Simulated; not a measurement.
# Monolayer VCl₂O: one map for each spin

A single sheet of VCl₂O, cut from the crystal (space group Imm2), with relaxed atoms (a = 3.608 Å and b = 3.358 Å in the plane). The run ends with a net moment of 1.0 μB a cell. Computed with LDA+U (a plane-wave cutoff of 420 eV and 8 × 8 × 1 k-points). Zero is the highest filled state on the path.

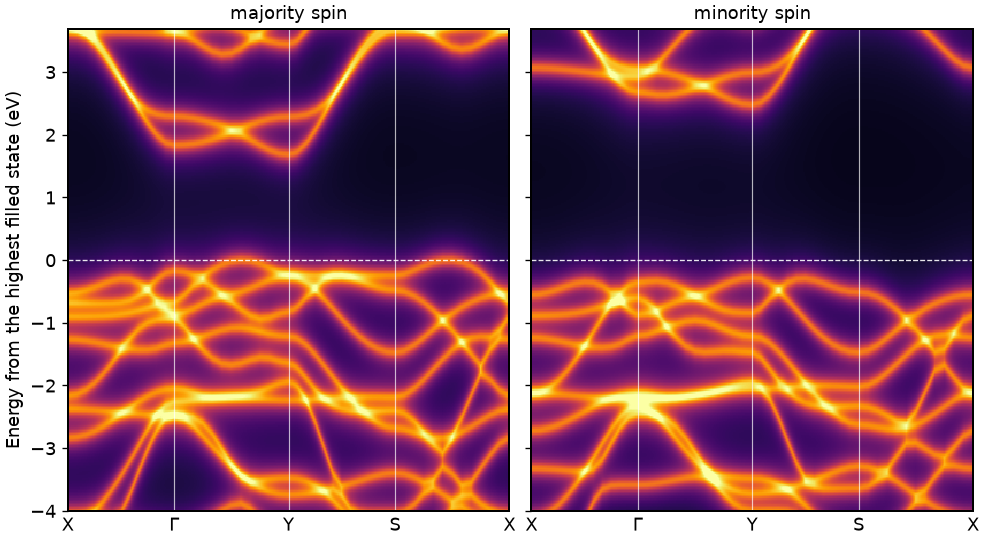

Both spins have a gap on this path: 1.69 eV for the majority, 2.76 eV for the minority. The state was reached from one start with parallel moments; other magnetic orders weren't compared here. For this picture levels are drawn 200 meV wide (full width at half height), and joined by number between the computed points, so a crossing can look like a narrow gap; bright means much weight. Whether VCl₂O takes this crystal structure at room conditions isn't tested here. Spin–orbit coupling is left out.

Cost of the run (SCF, states at listed k-points, fields at the nuclei and DOS, LDA+U, spin-polarised, VCl2O, 4 atoms, k-mesh 8×8×1, cutoff 420 eV): 18 s of wall time on 4 threads of AMD EPYC 9R14 (Zen 4), shared host.
